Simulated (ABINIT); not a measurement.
# Electron bands of SiC

Moissanite (SiC) (space group P6₃mc, No. 186), a = 3.076 Å and c = 5.048 Å. The plot shows bands calculated in ABINIT with the PBE functional (a plane-wave cutoff of 1007 eV). Dots are the computed points. Zero is the top of the valence band.

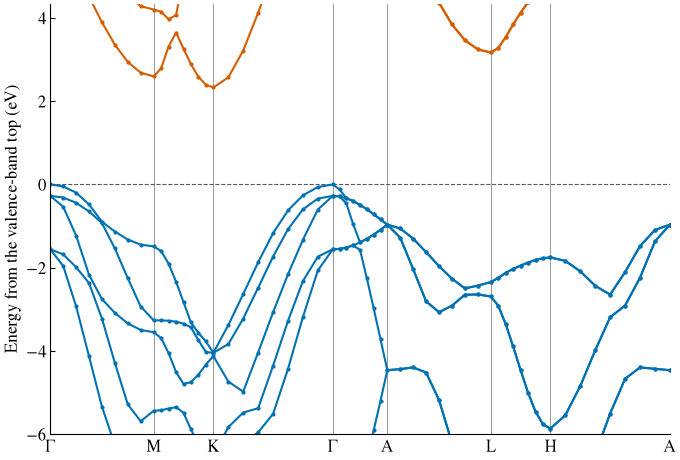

Along this path the valence-band top lies at Γ and the conduction-band bottom at K. The gap between them is 2.33 eV and indirect; the smallest vertical gap is 4.08 eV, at M. Gaps from PBE tend to fall short of measured ones, often by a third or more.

Wall times in the study that this comes from, which may hold more runs than are used here (ABINIT, PBE, SiC, 4 atoms, cutoff 37 Ha), all on 8 MPI ranks of Intel Xeon 6975P-C (Granite Rapids), shared host:

| run | k-mesh | wall time |
| --- | --- | --- |
| SCF | 6×6×4 | 4 s |
| bands | – | 5.6 s |

Each time is that of one step. Some steps read the files of earlier runs, which need not all be listed here.
